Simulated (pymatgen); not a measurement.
# Site occupancy in a powder pattern: Ti for Si in SrSi

SrSi in the orthorhombic space group Pnma, with a = 8.912 Å, b = 4.046 Å and c = 6.123 Å (computed by DFT). Kinematic patterns for X-rays of 1.2398 Å, with 5 %, 20 % and 30 % of the Si atoms replaced at random by Ti. Each pattern is scaled to its strongest line.

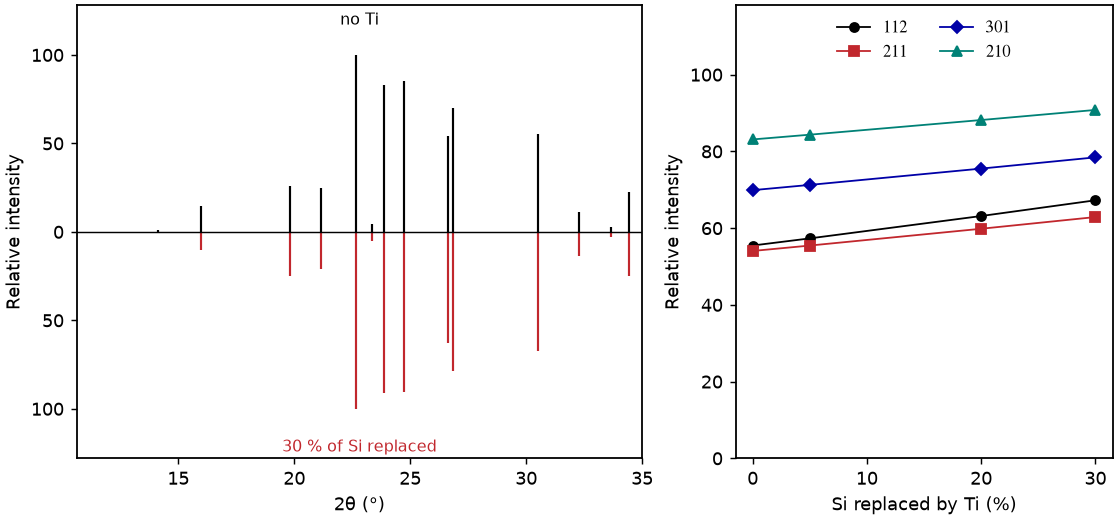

(112) at 30.53° changes most, from 55 % of the strongest line to 67 %. Ti has 22 electrons, Si 14, so the site scatters X-rays more strongly, and lines in which it adds to or cancels the other atoms grow or fade. The cell was kept fixed, so the lines stay where they are; in a real solid solution the lattice constants would change too and shift them. Whether SrSi takes this structure at room conditions isn't tested here.

What the underlying runs cost (pymatgen, X-ray powder pattern, SrSi): 4 runs, 1.4 to 1.7 s each, on 1 thread of Arm Neoverse V1, shared host.
